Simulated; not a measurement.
# EuFe2As2: easy axis and its convergence

Spin–orbit coupling ties the moments of EuFe2As2 to the lattice. Along which direction, and how strongly?

Program: an electronic-structure code. Level of theory: PBEsol with U = 6 eV on Eu f; plane-wave spin-polarised DFT, collinear, default PAW files, self-consistent single point. Results are calculated unless marked as measured.

### 1. Starting point

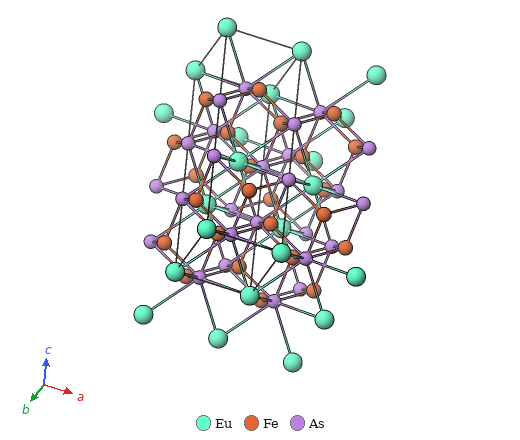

The cell as given, from a free direction (europium green, iron orange, arsenic purple). 2×2×1 cells are drawn. This picture shows the conventional cell, with its axes. Some periodic images of atoms are drawn too.

### 2. The magnetic state

The anisotropy is taken about the ferrimagnetic state from the start «ferri ++−», the lowest with moments of 1 typed order that finished (5 did not); other orders were not tried. Wavevectors q are in fractions of the reciprocal vectors of the smallest cell of the crystal, not of the conventional one.

input.yaml reads:

```yaml
crystal:
  lattice:
    - [-1.9531, 1.9531, 6.06235]
    - [1.9531, -1.9531, 6.06235]
    - [1.9531, 1.9531, -6.06235]
  atoms:
    - { symbol: Eu, position: [0.0, 0.0, 0.0], spin: 7.0 }
    - { symbol: Fe, position: [0.25, 0.75, 0.5], spin: 2.8 }
    - { symbol: Fe, position: [0.75, 0.25, 0.5], spin: -2.8 }
    - { symbol: As, position: [0.3625, 0.3625, 0.0] }
    - { symbol: As, position: [0.6375, 0.6375, 0.0] }
magnetization:
  spin_polarized: true
kpoints:
  mp_grid: { grid: [16, 16, 16] }
hamiltonian:
  xc: pbesol
  hubbard:
    sites: [{ species: Eu, l: f, u_eff: 6.0 }]
    projectors: ortho-atomic
scf:
  occupations: { method: fermi_dirac, width: 0.05 }
checkpoint:
  write: ground.run
  compress: false
  write_wavefunctions: false
  write_every: 100000
```

Run with:

```bash
$ dft run input.yaml --threads 4 --pin off --max-ram 8192MiB --backend cpu --events-out ev --progress --plain --runs-dir out
```

Numbers of over 12 decimals in the logs are rounded to 6 here.

The program printed:

```text
basis.fft_grid_basis auto: the FFT boxes are laid along the combinations [[1, 0, 1], [0, 1, 1], [0, 0, 1]] of the cell's own vectors, 3.906, 3.906 and 6.662 Å long. The dense box has 27×27×45 points. Along the cell's own vectors, as sized, it would have 45×45×45, 2.78 times as many. Of the 8 symmetry operations that the crystal satisfies within crystal.symmetry.tolerance (time reversal apart; of a slab, those that ke [...]
Engine: dft, aarch64-unknown-linux-gnu
Pseudopotentials: kind: paw
Pseudopotential: Eu, paw, valence charge 17, recommended cutoff 420 eV (normal), Eu.paw
Pseudopotential: Fe, paw, valence charge 16, recommended cutoff 420 eV (normal), Fe.paw
Pseudopotential: As, paw, valence charge 15, recommended cutoff 420 eV (normal), As.paw
Functional definition: PBEsol
  exchange = pbesol_x
  correlation = pbesol_c
Crystal: 5 atoms, lattice volume = 92.502 Å³
Basis set: ecut = 420 eV, 1849 PW (Γ), FFT grids on a1+a3, a2+a3, a3
Bands: 55, of which v1, the nominal top of the filled ones, is band 40 counted from 1 (39 counted from 0)
Symmetry: 8 space group operations
Space group: I-4m2 (ITA 119), of the structure as read, at distance tolerance 4.5e-5 Å
Magnetic group: BNS 119.315 (UNI 975), of the structure as read, at distance tolerance 4.5e-5 Å
k-points: 349 of 4096 (time reversal used)
Non-local potential: Eu, projectors of the file, l = 0: 3, l = 1: 2, l = 2: 2, l = 3: 3
Non-local potential: Fe, projectors of the file, l = 0: 3, l = 1: 2, l = 2: 3, l = 3: 1
Non-local potential: As, projectors of the file, l = 0: 2, l = 1: 2, l = 2: 3, l = 3: 1
PAW form: soft (Blöchl's): semilocal exchange-correlation on the pseudo side does not see the compensation charge
PAW frozen core: Eu, regenerated for the run's functional, and the local potential with it (the file was generated under x = pbe(κ = 0.804, μ = 0.219515), c = pbe(β = 0.066725))
PAW frozen core: Fe, regenerated for the run's functional, and the local potential with it (the file was generated under x = pbe(κ = 0.804, μ = 0.219515), c = pbe(β = 0.066725))
PAW frozen core: As, regenerated for the run's functional, and the local potential with it (the file was generated under x = pbe(κ = 0.804, μ = 0.219515), c = pbe(β = 0.066725))
PAW one-centre angular grid: Eu, 590 points (default); XC on 64 Gauss nodes
PAW one-centre angular grid: Fe, 590 points (default); XC on 64 Gauss nodes
PAW one-centre angular grid: As, 590 points (default); XC on 64 Gauss nodes
Initial density: superposition of atomic densities (chi_scale 0.1, normalization cell)
Starting moments: Σ|m| = 5.6 μB on 2 of 5 sites
Initial wavefunctions: pseudopotential atomic-orbital guess
Functional: x = pbesol(κ = 0.804, μ = 0.123457), c = pbesol(β = 0.046)
SCF iter   1: F=—  HF=-27190.091507 eV  |F-HF|=—  |Δ(HF+E_count)|=         —  Δρ=7.08e-2 (↑7.08e-2 ↓6.44e-2)  dr2=1.16e1  dr2_m=2.55e0  M=6.837 μB ∫|m|=10.523 μB  β_m=0.30  ethr=3.10e-3  ⟨swp⟩=5.2  Hψ=127648  notcnv=0  defer=1309
preconditioner: auto → Kerker (q_TF=auto, 2.657 Å⁻¹)  [metal: Δε(μ)=0.002 eV  Ē_g=10.657 eV  σ=0.050 eV  W_gap=0.01  n_scr=32 (ndim 8)  ℏωp=24.7 eV  f_vac=0.000  D(μ)=2.72/eV (n_scr^D=24)]
spin=Collinear: Kerker preconditioning applied to the charge; magnetization (m = ρ↑ − ρ↓) channel mixes plain (no charge-response kernel on spin).
SCF iter   2: F=—  HF=-27189.688271 eV  |F-HF|=—  |Δ(HF+E_count)|=   4.03e-1  Δρ=4.33e-2 (↑4.33e-2 ↓3.96e-2)  dr2=2.22e0  dr2_m=8.03e-1  M=6.902 μB ∫|m|=11.129 μB  β_m=0.35  ethr=3.10e-3  ⟨swp⟩=2.5  Hψ=69038  notcnv=0
SCF iter   3: F=—  HF=-27190.179098 eV  |F-HF|=—  |Δ(HF+E_count)|=   4.91e-1  Δρ=3.73e-2 (↑3.73e-2 ↓2.22e-2)  dr2=2.20e0  dr2_m=5.79e-1  M=7.068 μB ∫|m|=10.883 μB  β_m=0.43  ethr=2.81e-3  ⟨swp⟩=2.6  Hψ=62041  notcnv=0
[...]
Starting moments: Σ|m| = 5.6 μB on 2 of 5 sites; this step starts from the density that it was given
[...]
iteration 1: the SCF starts in the orbital order of the open f shells that the search before it chose, by its bands or by converging an SCF in each of two, with that order's moments; no other order was found more than 0.2 meV higher (one found slightly lower counts as degenerate)
preconditioner: auto → Kerker (q_TF=auto, 2.657 Å⁻¹)  [metal: Δε(μ)=0.001 eV  Ē_g=10.318 eV  σ=0.050 eV  W_gap=0.01  n_scr=32 (ndim 8)  ℏωp=24.7 eV  f_vac=0.000  D(μ)=5.14/eV (n_scr^D=50)]
spin=Collinear: Kerker preconditioning applied to the charge; magnetization (m = ρ↑ − ρ↓) channel mixes plain (no charge-response kernel on spin).
[...]
SCF iter   6: F=—  HF=-27190.665041 eV  |F-HF|=—  |Δ(HF+E_count)|=   4.63e-5  Δρ=2.83e-4 (↑2.76e-4 ↓2.83e-4)  dr2=2.32e-4  dr2_m=1.32e-5  M=7.069 μB ∫|m|=10.636 μB  β_m=0.55  ethr=4.02e-7  ⟨swp⟩=2.0  Hψ=62611  notcnv=0  defer=3512
SCF iter   7: F=—  HF=-27190.665049 eV  |F-HF|=—  |Δ(HF+E_count)|=   7.81e-6  Δρ=4.65e-4 (↑2.88e-4 ↓4.65e-4)  dr2=4.43e-4  dr2_m=3.34e-5  M=7.072 μB ∫|m|=10.638 μB  β_m=0.78  ethr=2.93e-7  ⟨swp⟩=1.0  Hψ=38398  notcnv=0  defer=3485
SCF iter   8: F=—  HF=-27190.665037 eV  |F-HF|=—  |Δ(HF+E_count)|=   1.22e-5  Δρ=8.54e-5 (↑8.54e-5 ↓2.51e-5)  dr2=1.25e-5  dr2_m=1.08e-6  M=7.068 μB ∫|m|=10.639 μB  β_m=0.77  ethr=2.93e-7  ⟨swp⟩=1.1  Hψ=38425  notcnv=0  defer=3561
SCF iter   9: F=—  HF=-27190.665038 eV  |F-HF|=—  |Δ(HF+E_count)|=   9.99e-7  Δρ=1.18e-4 (↑1.18e-4 ↓7.07e-5)  dr2=3.55e-5  dr2_m=7.87e-7  M=7.068 μB ∫|m|=10.640 μB  β_m=0.77  ethr=1.58e-8  ⟨swp⟩=2.9  Hψ=66617  notcnv=0  defer=3483
SCF iter  10: F=—  HF=-27190.665039 eV  |F-HF|=—  |Δ(HF+E_count)|=   1.09e-6  Δρ=1.46e-4 (↑1.11e-4 ↓1.46e-4)  dr2=5.62e-5  dr2_m=3.62e-6  M=7.073 μB ∫|m|=10.643 μB  β_m=0.82  ethr=1.58e-8  ⟨swp⟩=2.0  Hψ=42052  notcnv=0  defer=3524
SCF iter  11: F=—  HF=-27190.665039 eV  |F-HF|=—  |Δ(HF+E_count)|=   8.77e-7  Δρ=1.70e-4 (↑1.27e-4 ↓1.70e-4)  dr2=7.96e-5  dr2_m=3.86e-6  M=7.074 μB ∫|m|=10.643 μB  β_m=0.91  ethr=1.58e-8  ⟨swp⟩=1.0  Hψ=38393  notcnv=0  defer=3503
SCF iter  12: F=—  HF=-27190.665038 eV  |F-HF|=—  |Δ(HF+E_count)|=   1.83e-6  Δρ=6.01e-5 (↑6.01e-5 ↓2.96e-5)  dr2=8.31e-6  dr2_m=2.19e-7  M=7.072 μB ∫|m|=10.644 μB  β_m=0.65  ethr=1.58e-8  ⟨swp⟩=1.6  Hψ=39126  notcnv=0  defer=3520
SCF iter  13: F=—  HF=-27190.665037 eV  |F-HF|=—  |Δ(HF+E_count)|=   4.06e-7  Δρ=3.14e-5 (↑1.85e-5 ↓3.14e-5)  dr2=2.33e-6  dr2_m=1.29e-7  M=7.073 μB ∫|m|=10.643 μB  β_m=0.78  ethr=1.05e-8  ⟨swp⟩=1.1  Hψ=38454  notcnv=0  defer=3514
SCF iter  14: F=—  HF=-27190.665037 eV  |F-HF|=—  |Δ(HF+E_count)|=   7.53e-8  Δρ=9.50e-6 (↑3.11e-6 ↓9.50e-6)  dr2=1.87e-7  dr2_m=1.09e-8  M=7.073 μB ∫|m|=10.643 μB  β_m=0.68  ethr=2.94e-9  ⟨swp⟩=1.2  Hψ=38967  notcnv=0  defer=3512
SCF iter  15: F=-27190.665037 eV  HF=-27190.665037 eV  |F-HF|=1.99e-8  |Δ(HF+E_count)|=   1.42e-8  Δρ=2.54e-6 (↑2.54e-6 ↓1.84e-6)  dr2=2.01e-8  dr2_m=3.27e-10  M=7.072 μB ∫|m|=10.643 μB  ethr=1.27e-10  ⟨swp⟩=2.3  Hψ=98378  notcnv=0
SCF 1 converged in 15 iterations: F = -27190.665037 eV  dr2 = 2.01e-8
[...]
SCF converged after 26 iterations (11 of them in the search for the orbital order of the open f shells)
Magnetization: 7.0724 μB (43.0362 up, 35.9638 down)
Absolute magnetization: 10.6454 μB (∫|ρ↑−ρ↓|, with the PAW one-centre terms)
Spin contamination: 1.2760 ħ² per cell (⟨S²⟩ above its minimum at these occupations)
Per-site moments (μB) at R_I (Å): [(6.931453, 1.330821), (1.580931, 0.982683), (-1.590552, 0.982683), (-0.016570, 0.982683), (-0.016570, 0.982683)]
Free energy (F): -27190.665037 eV
Harris-Foulkes:  -27190.665037 eV  (|F-HF|=1.99e-8)
Internal energy: -27190.621791 eV  (E = F + TS)
E sigma→0 (E₀):  -27190.643414 eV
Entropy (-TS):   -0.043246 eV (-8.649 meV/atom)
Fermi energy:    13.714607 eV
--- Per-component energies (eV) ---
  E_band       = -909.253151
  E_kinetic    = 1262.873652
  E_local      = -10821.624182  (includes V_loc(G=0)·N_el)
  E_nonlocal   = -409.515462
  E_hartree    = 5055.412518
  E_xc         = -567.328894
  E_vxc        = -663.631161  (∫ρ·V_xc dr)
  E_hubbard    = 0.200762  (on-site DFT+U / exact-exchange correction)
  E_vhub       = -20.462394  (the Hubbard potential's part of the band-sum identity)
  E_paw        = -12550.547652  (= ΣΔE_a)
  E_vpaw       = -367.723274  (= ΣTr[D̂ρ^β])
  E_aug_tail   = 0.001596  (compensation charges beyond the density's cutoff)
  E_ewald      = -9162.972219
  E_core_change = 2.878092  (= ΣΔE_core)
  E_smearing   = -0.043246  (= −TS)
  E_closure    = 0.000000  (closes the sum)
  Σ components = -27190.665037   (vs F -27190.665037, Δ=0.00e0)
Occupation matrices written to <dir>
```

It took 4.5 min on 4 threads of Arm Neoverse V2, shared host; peak memory 3.3 GiB.

Site moment by atom:

| atom | site moment (μB) |
| --- | --- |
| Eu1 | 6.93 |
| Fe2 | 1.58 |
| Fe3 | -1.59 |
| As4 | -0.02 |
| As5 | -0.02 |

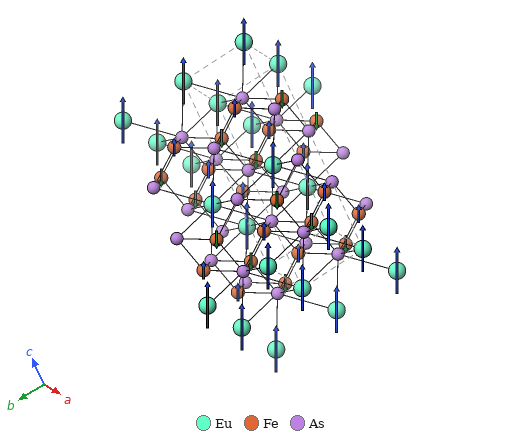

Site moment as arrows, the longest 6.93 μB. Up and down stand for the sign. Arrows give size and sign along the axis of quantisation, drawn up and down the page. Each arrow also spans its atom, so small moments look longer than they are. The two directions have two colours. 2×2×1 conventional cells are drawn. Some periodic images of atoms are drawn too.

### 3. Anisotropy on a 12×12×12 mesh

Without spin–orbit coupling the computed energy does not depend on the moments' direction. This run adds it in second variation and turns the moments along several directions.

input.yaml, the sections that differ from step 2:

```yaml
crystal:
  lattice:
    - [-1.9531, 1.9531, 6.06235]
    - [1.9531, -1.9531, 6.06235]
    - [1.9531, 1.9531, -6.06235]
  atoms:
    - { symbol: Eu, position: [0.0, 0.0, 0.0], spin: 6.9 }
    - { symbol: Fe, position: [0.25, 0.75, 0.5], spin: 1.6 }
    - { symbol: Fe, position: [0.75, 0.25, 0.5], spin: -1.6 }
    - { symbol: As, position: [0.3625, 0.3625, 0.0] }
    - { symbol: As, position: [0.6375, 0.6375, 0.0] }
scf:
  occupations: { method: fermi_dirac, width: 0.05 }
  lower_state_search: "off"
output:
  eigenstates:
    nscf_kmesh: { grid: [12, 12, 12] }
    top_band: c120
    magnetocrystalline_anisotropy: {}
checkpoint:
  read: ground.run
# magnetization, kpoints, hamiltonian: as in step 2
```

The program printed:

```text
Warning: checkpoint.read: spin seed differs: saved …, current …; the loaded state replaces the seed-built initial guess (but the starting_ns of a DFT+U solve that opens without the state's occupation matrices), so the run may converge into the producing seed's basin, or, where the symmetry group that follows from this deck's starting moments and starting_ns does not hold the saved magnetisation, lose that magnetisation at its first build. Where atoms have moved since the state was saved, this difference can also decide whether moments are moved with them. A self-consistent run of this deck without the state starts from its starting moments and, under a DFT+U term, its starting_ns
[...]
Crystal: 5 atoms, lattice volume = 92.502 Å³
Basis set: ecut = 420 eV, 1849 PW (Γ), FFT grids on a1+a3, a2+a3, a3
Bands: 54, of which v1, the nominal top of the filled ones, is band 40 counted from 1 (39 counted from 0)
Symmetry: 8 space group operations
[...]
k-points: 349 of 4096 (time reversal used)
[...]
Stability of the state it starts from, as read at its close in the collinear treatment: not read negative (Ritz values of 1 − χ₀K, real part plus size of imaginary part, from 0.21 to 0.24, by its mixing steps under the symmetry group of the SCF that read it); its run was given moments
[...]
SCF iter   1: F=—  HF=-27190.665037 eV  |F-HF|=—  |Δ(HF+E_count)|=         —  Δρ=3.08e-6 (↑3.08e-6 ↓1.36e-6)  dr2=1.97e-8  dr2_m=1.10e-9  M=7.072 μB ∫|m|=10.643 μB  β_m=0.30  ethr=1.22e-7  ⟨swp⟩=3.6  Hψ=247594  notcnv=0
eigensolver tolerance schedule: the retry pair's looser diagonalisation over-reported the residual by 4895.66 of it (diagonalisation noise at 0.24 of the residual, at the tolerance the schedule requests for it); recorded, not acted on — ethr = c·dr2/N_el stays at c = 1.0e-1
[...]
SCF iter   2: F=—  HF=-27190.665037 eV  |F-HF|=—  |Δ(HF+E_count)|=   2.52e-7  Δρ=8.63e-6 (↑8.01e-6 ↓8.63e-6)  dr2=2.33e-7  dr2_m=1.23e-8  M=7.073 μB ∫|m|=10.643 μB  β_m=0.30  ethr=2.49e-11  ⟨swp⟩=8.4  Hψ=160512  notcnv=0
SCF iter   3: F=-27190.665037 eV  HF=-27190.665037 eV  |F-HF|=1.31e-9  |Δ(HF+E_count)|=   6.24e-9  Δρ=6.87e-7 (↑6.87e-7 ↓6.78e-7)  dr2=1.87e-9  dr2_m=1.94e-10  M=7.072 μB ∫|m|=10.643 μB  ethr=2.49e-11  ⟨swp⟩=1.4  Hψ=84944  notcnv=0
SCF 1 converged in 3 iterations: F = -27190.665037 eV  dr2 = 1.87e-9
[...]
NSCF: frozen V_eff on 163 k-points
Magnetocrystalline anisotropy: 0 of 163 k-points coupled
Magnetocrystalline anisotropy: 42 of 163 k-points coupled
[...]
Magnetocrystalline anisotropy: 163 of 163 k-points coupled
SCF converged after 3 iterations
Magnetization: 7.0725 μB (43.0362 up, 35.9638 down)
Absolute magnetization: 10.6454 μB (∫|ρ↑−ρ↓|, with the PAW one-centre terms)
[...]
Per-site moments (μB) at R_I (Å): [(6.931454, 1.330821), (1.580948, 0.982683), (-1.590539, 0.982683), (-0.016571, 0.982683), (-0.016571, 0.982683)]
Free energy (F): -27190.665037 eV
[...]
Internal energy: -27190.621791 eV  (E = F + TS)
E sigma→0 (E₀):  -27190.643414 eV
Entropy (-TS):   -0.043246 eV (-8.649 meV/atom)
Fermi energy:    13.714604 eV
[...]
--- Band table (eV; the first three rows and the last of 698) ---
  k-point 0 ↑: bands = [... 36 lower, 11.8332, 11.8332, 12.1744, 13.3869, 13.5041, 13.5041, 13.5681, 13.7683, ... 10 higher]
  k-point 1 ↑: bands = [... 36 lower, 11.8167, 11.8287, 12.1962, 13.3121, 13.3263, 13.5032, 13.5943, 13.8182, ... 10 higher]
  k-point 2 ↑: bands = [... 36 lower, 11.7922, 11.8565, 12.2359, 13.0225, 13.2099, 13.4474, 13.5236, 13.8777, ... 10 higher]
  k-point 348 ↓: bands = [... 36 lower, 13.8793, 14.4106, 15.2581, 16.0894, 16.0894, 17.1086, 18.7153, 18.9651, ... 10 higher]
Occupation matrices written to <dir>
```

Elapsed: 5.4 min, on 4 threads; peak memory 3.2 GiB.

This step gave:

* free energy: -27190.6650 eV
* magnetization: 7.072 μB
* symmetry operations: 8
* final state: ferrimagnetic
* electrons in the Hubbard shells: 6.955 electrons
* kernel scale: 1.006
* Goldstone residual: 0.007977
* uniaxial constants K1, K2: -0.6608, 0.003987 meV
* K1, K2 by tetrahedra: -0.7176, -0.02545 meV

Force theorem, second variation; meV a cell from the first direction. Anisotropy, by row:

| x | y | z | energy (meV) | energy tetrahedra (meV) | beyond first order (meV) | spread (meV) | spread tetrahedra (meV) | on atom Eu1 (meV) | on atom Fe2 (meV) | on atom Fe3 (meV) | on atom As4 (meV) | on atom As5 (meV) |
| --- | --- | --- | --- | --- | --- | --- | --- | --- | --- | --- | --- | --- |
| 0 | 0 | 1 | 0 | 0 | 0.188 | 0 | 0 | 0 | 0 | 0 | 0 | 0 |
| -0.7071 | 0.7071 | 0 | -0.6584 | -0.7429 | 0.1485 | 0.5206 | 0.5504 | 0.1321 | -0.3978 | -0.3822 | -0.008302 | -0.008302 |
| -1 | 0 | 0 | -0.6553 | -0.7433 | 0.1472 | 0.5202 | 0.5525 | 0.1349 | -0.3967 | -0.3806 | -0.02152 | 0.004618 |
| -0.5 | 0.5 | 0.7071 | -0.3298 | -0.3651 | 0.1229 | 0.3678 | 0.3932 | 0.06397 | -0.1989 | -0.1902 | -0.003943 | -0.003943 |

Energies count from the first direction. The columns «spread» are the scatter between sub-meshes. A cell here is the cell of the run, with 5 atoms. «Beyond first order» is the run's estimate of what its approximation leaves out. The last columns give the parts found on single atoms, which need not add up to the whole.

The directions spread over 0.658 meV a cell, the easiest of those tried, (-0.71, 0.71, 0.00), lying 90° from the conventional c axis. The largest of the run's measures of uncertainty (scatter between sub-meshes where computed, gap between the sums, terms beyond first order) is 0.552 meV.

(Continued in part 2 of 2.)

[Logs and program files are shortened in this print: banners, set-up blocks, solver, clock and traceback lines can be left out without a mark of their own.]

[Logs are printed without paths, hosts, clocks, repeated set-up lines and the standing remarks that a program may print on its own settings, such as how far it seeks lower states.]

[Hosts, paths, dates, database ids (printed as entryN), source tags and the programs' standing remarks are cut or masked in the printed files.]

[Where a cell is said to come from a database of computed structures, the database is the Materials Project.]
